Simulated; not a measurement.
Single-point calculation of Al

The run: single-point calculation of Al (I4/mmm, 2 atoms in the cell). Method and program: DFT r2SCAN, scalar-relativistic, plane waves, PAW, no spin polarisation.

The structure derives from a Materials Project entry. It belongs to a series of runs on one base structure; here: band edges of the strained film's bulk. Figures and captions count atoms from 1; the log counts them from 0 in places.

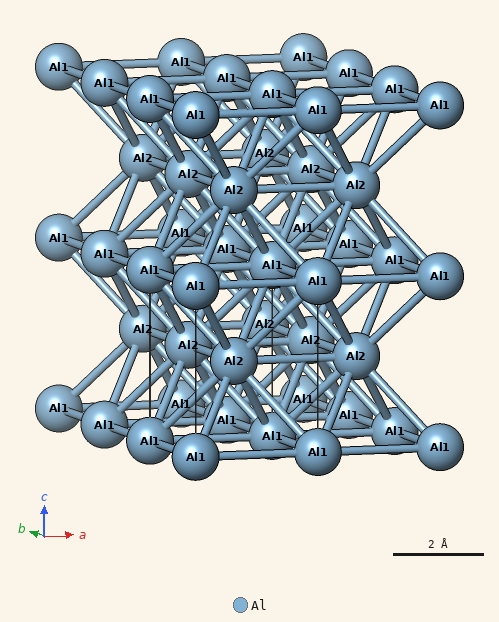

*The structure (ball-and-stick view of the reduced cell, repeated 2 × 3 × 2, seen slightly off an axis; atoms are numbered from 1 in the order of the input).*

Near neighbours in the crystal (not all of them lie inside the picture): Al has 12 Al at 2.72 to 2.84 Å.

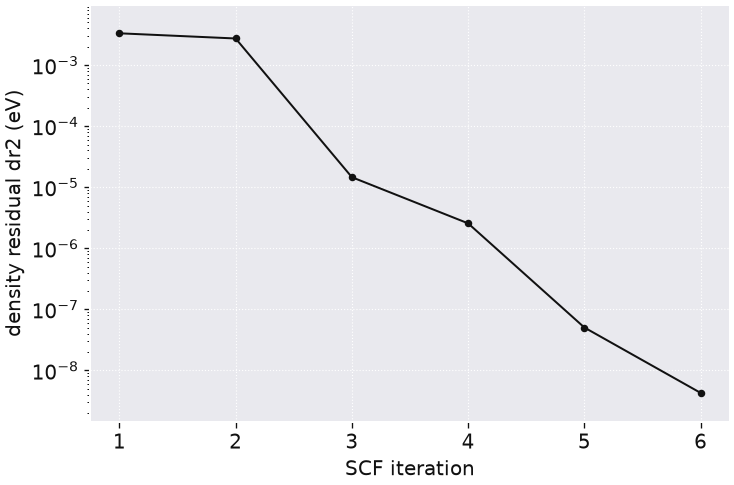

*Convergence of the self-consistent field: density residual dr2 against the SCF iteration.*

The residual falls at every step.

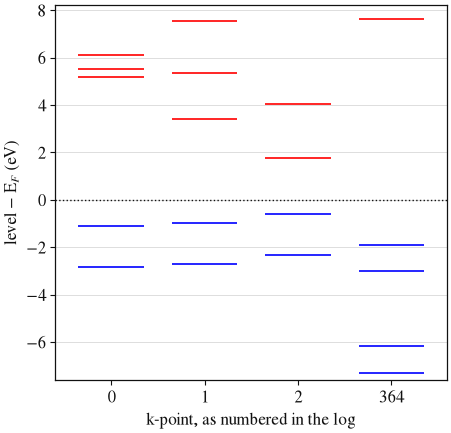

*Kohn–Sham levels near the Fermi level (dotted) at the few k-points that the log prints; levels within 0.02 eV of each other stand side by side.*

The system is metallic on the full mesh.

The input and output of the run follow.

Input file
```yaml
crystal:
  lattice:
    - [3.849278851, 0.0, 0.0003587708]
    - [0.0, 3.8492788677, 0.0]
    - [-1.9244450084, 0.0, 2.0908044406]
  atoms:
    - { symbol: Al, position: [0.0, 0.0, 0.0] }
    - { symbol: Al, position: [0.5, 0.5, 0.0] }
basis:
  ecutwfc: 500
kpoints:
  mp_grid: { grid: [9, 9, 16] }
hamiltonian:
  xc: r2scan
scf:
  occupations: { method: gaussian, width: 0.1 }
output:
  forces: true
  stress: true
  eigenvalues: true
```

Launched with:
```bash
dft run input.yaml --threads 8 --pin off --max-ram 20480MiB --backend cpu --events-out ev --progress --plain --runs-dir out
```

The program's output
```
Engine: dft, aarch64-unknown-linux-gnu
Pseudopotentials: kind: paw
Pseudopotential: Al, paw, valence charge 3, recommended cutoff 500 eV (meta_gga), Al.paw
Functional definition: r2SCAN
  parameter k0 = 0.174
  parameter k1 = 0.065
  parameter a1 = 4.9479
  exchange = r2scan_x(k0 = k0, k1 = k1, a1 = a1)
  correlation = r2scan_c
Crystal: 2 atoms, lattice volume = 30.982 Å³
Basis set: ecut = 500 eV, 771 PW (Γ), exchange–correlation on 120×120×96 points (64 copies of the dense FFT grid, shifted against one another)
Bands: 7, of which v1, the nominal top of the filled ones, is band 3 counted from 1 (2 counted from 0)
Symmetry: 8 space group operations
Space group: C2/m (ITA 12), of the structure as read, at distance tolerance 3.1e-5 Å
k-points: 365 of 1296
Non-local potential: Al, projectors of the file, l = 0: 2, l = 1: 2, l = 2: 1
PAW form: soft (Blöchl's): semilocal exchange-correlation on the pseudo side does not see the compensation charge
PAW frozen core: Al, regenerated for the run's functional (the file was generated under x = pbe(κ = 0.804, μ = 0.2195149727645171), c = pbe(β = 0.06672455060314922))
PAW one-centre angular grid: Al, 302 points (default); XC on 160 Gauss nodes
Initial density: superposition of atomic densities (neutral atoms: chi_scale 0, normalization atom), corrected by the library's trained network
Initial wavefunctions: pseudopotential atomic-orbital guess
Functional: x = r2scan, c = r2scan; τ floored in thin density (d = 2e-4 eV/Å³)
SCF iter   1: F=—  HF=-1080.772633 eV  |F-HF|=—  |Δ(HF+E_count)|=         —  Δρ=3.15e-3  dr2=3.32e-3  dr2_τ=1.09e-2  ethr=1.77e-3  ⟨swp⟩=5.1  Hψ=20287  notcnv=0
preconditioner: auto → none  [metal: Δε(μ)=0.063 eV  Ē_g=9.960 eV  σ=0.100 eV  W_gap=0.33  n_scr=2 (ndim 8)  ℏωp=16.3 eV  f_vac=0.000  D(μ)=0.48/eV (n_scr^D=2)  sad-step TF]
SCF iter   2: F=—  HF=-1080.786805 eV  |F-HF|=—  |Δ(HF+E_count)|=   1.42e-2  Δρ=2.84e-3  dr2=2.73e-3  dr2_τ=7.29e-6  ethr=5.54e-5  ⟨swp⟩=2.0  Hψ=7952  notcnv=0  defer=74
SCF iter   3: F=—  HF=-1080.786264 eV  |F-HF|=—  |Δ(HF+E_count)|=   5.42e-4  Δρ=2.98e-4  dr2=1.46e-5  dr2_τ=2.69e-6  ethr=4.55e-5  ⟨swp⟩=1.0  Hψ=2480  notcnv=0  defer=74
SCF iter   4: F=—  HF=-1080.786289 eV  |F-HF|=—  |Δ(HF+E_count)|=   2.53e-5  Δρ=1.20e-4  dr2=2.56e-6  dr2_τ=1.93e-7  ethr=2.43e-7  ⟨swp⟩=2.5  Hψ=3499  notcnv=0  defer=74
iter 5 did not close the SCF: its close was put off for the readings that it lacked (scf_convergence_deferred on its scf_iter line)
SCF iter   5: F=-1080.786290 eV  HF=-1080.786290 eV  |F-HF|=1.70e-8  |Δ(HF+E_count)|=   9.31e-7  Δρ=1.40e-5  dr2=5.04e-8  dr2_τ=2.36e-10  ethr=4.27e-8  ⟨swp⟩=2.4  Hψ=3568  notcnv=0  defer=74
SCF iter   6: F=-1080.786290 eV  HF=-1080.786290 eV  |F-HF|=2.83e-10  |Δ(HF+E_count)|=   1.79e-8  Δρ=3.83e-6  dr2=4.28e-9  dr2_τ=1.63e-11  ethr=8.40e-10  ⟨swp⟩=2.8  Hψ=8510  notcnv=0
SCF 1 converged in 6 iterations: F = -1080.786290 eV  dr2 = 4.28e-9
  greatest PAW one-centre occupation: 0.442 electrons in one spin orbital (limit 2), on the Al atom at site 1 (counted from 0), in its partial waves of l = 0
SCF converged after 6 iterations
Free energy (F): -1080.786290 eV
Harris-Foulkes:  -1080.786290 eV  (|F-HF|=2.83e-10)
Internal energy: -1080.783898 eV  (E = F + TS)
E sigma→0 (E₀):  -1080.785094 eV
Entropy (-TS):   -0.002391 eV (-1.196 meV/atom)
Fermi energy:    8.654188 eV
--- Per-component energies (eV) ---
  E_band       = 22.468865
  E_kinetic    = 47.931285
  E_local      = 22.373472  (includes V_loc(G=0)·N_el)
  E_nonlocal   = 19.497100
  E_hartree    = 0.259671
  E_xc         = -74.228984
  E_vxc        = -63.372202  (∫ρ·V_xc dr)
  E_paw        = -946.365616  (= ΣΔE_a)
  E_vpaw       = -6.952425  (= ΣTr[D̂ρ^β])
  E_aug_tail   = -0.000002  (compensation charges beyond the density's cutoff)
  E_vtau       = 2.472286  (kinetic-family band-sum trace: ∫τ·v_τ [+ j·A + Jᵃ·Aᵃ] dr)
  E_ewald      = -150.130609
  E_core_change = -0.120216  (= ΣΔE_core)
  E_smearing   = -0.002391  (= −TS)
  E_closure    = 0.000000  (closes the sum)
  Σ components = -1080.786290   (vs F -1080.786290, Δ=0.00e0)
--- Forces (eV/Å), atoms counted from 1 ---
  atom   1  Al     0.00000000     0.00000000     0.00000000
  atom   2  Al     0.00000000     0.00000000     0.00000000
  max |Σ_I F_I| component: 4.93e-32 eV/Å
--- Stress (GPa, compression-positive) ---
        4.957072       0.000000      -0.011223
        0.000000       5.154364       0.000000
       -0.011223       0.000000      -0.019852
  P = ⅓ Tr σ = 3.3639 GPa (33.639 kbar)
--- Band table (eV; the first three rows and the last of 365) ---
  k-point 0: bands = ["-3.6493", "5.8008", "7.5602", "13.8544", "14.1755", "14.7844", "18.6942"]
  k-point 1: bands = ["-3.5091", "5.9283", "7.6846", "12.0775", "14.0261", "16.2105", "19.6639"]
  k-point 2: bands = ["-3.0893", "6.3111", "8.0434", "10.4088", "12.6935", "18.6511", "19.5632"]
  k-point 364: bands = ["1.3545", "2.4732", "5.6343", "6.7287", "16.2913", "17.3045", "19.9838"]
```

Summary

- outcome: converged
- space group (tolerance 0.01 Å): I4/mmm (139)
- electrons treated: 6
- free energy: −1080.7863 eV
- Fermi energy: 8.654 eV
- gap on the k-point mesh: none (metallic)
- pressure: 3.36 GPa
- largest force (length of the vector): under 0.001 eV/Å
- hardware: 8 threads of Arm Neoverse N1, 98 GiB of memory available, shared host
- wall time: 3.2 s (CPU time 21 s)
- peak memory: 0.51 GiB
